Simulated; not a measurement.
# How the lattice of Sn₂Ir takes up heat

Sn₂Ir (space group Fm3̄m, No. 225), a = 6.346 Å. The phonons behind the curve were computed with PBEsol from force constants that density-functional perturbation theory gave on 4 × 4 × 4 wavevectors (a plane-wave cutoff of 420 eV and 12 × 12 × 12 k-points), at the computed lattice constants.

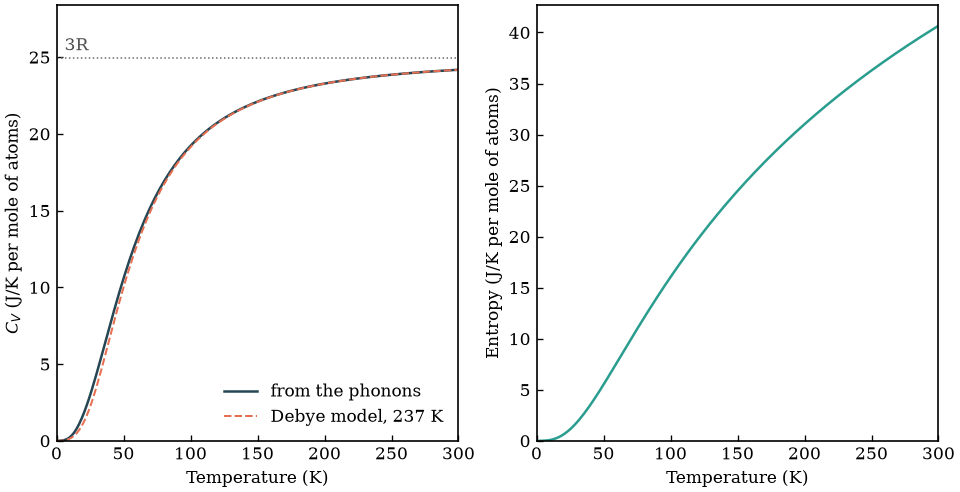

At 300 K the heat capacity is 24.2 J/K per mole of atoms, 97 % of the classical 3R = 24.9. It passes half of the classical value at 57 K. The highest phonon frequency is 180 cm⁻¹, which corresponds to 259 K: far below that temperature the stiffest modes are hardly excited. The dashed line is a Debye model with 237 K, taken from the second moment of the spectrum. It departs most near 32 K, where it is 0.9 J/K lower than the sum over the computed modes. The vibrational entropy at 300 K is 40.6 J/K per mole of atoms. All of this is harmonic, at constant volume.

Measured cost: 7.3 min on 4 threads of Intel Xeon Platinum 8581C at 2.10GHz (Emerald Rapids), shared host (DFPT phonons, PBEsol, Sn2Ir, 3 atoms, k-mesh 12×12×12, cutoff 420 eV, q-mesh 4×4×4).
